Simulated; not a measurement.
# The band structure of NbAs, by element

NbAs (space group I4₁md, No. 109), with a = 3.452 Å and c = 11.680 Å. Computed with RPBE (a plane-wave cutoff of 420 eV and 14 × 14 × 14 k-points). The size of the dots shows how much of each state lies on each element, as shares of the weight projected on atoms.

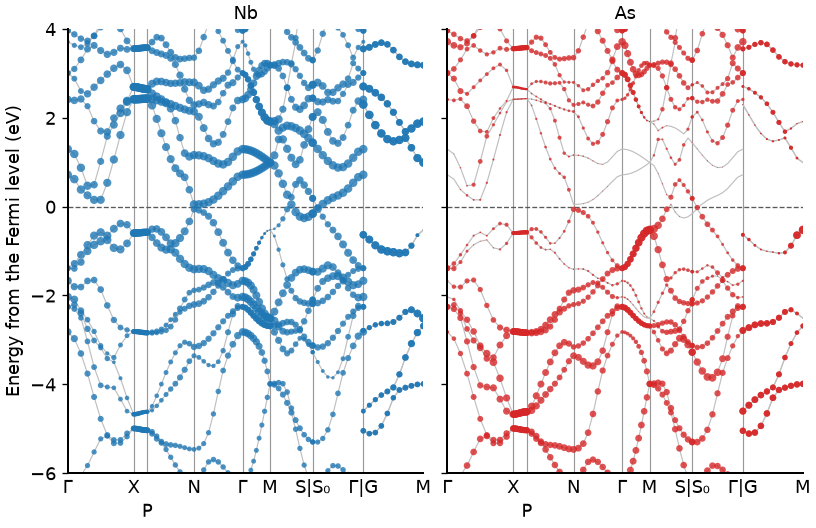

Within 0.3 eV of the Fermi level the states on these lines have 86 % of their weight on Nb and 14 % on As. The run leaves out spin–orbit coupling, which splits some of these bands by up to a few tenths of an eV.

The run (SCF, bands and DOS, RPBE, NbAs, 4 atoms, k-mesh 14×14×14, cutoff 420 eV, dense mesh 24×24×24) took 87 s on 2 threads of Intel Xeon Platinum 8488C (Sapphire Rapids), shared host.
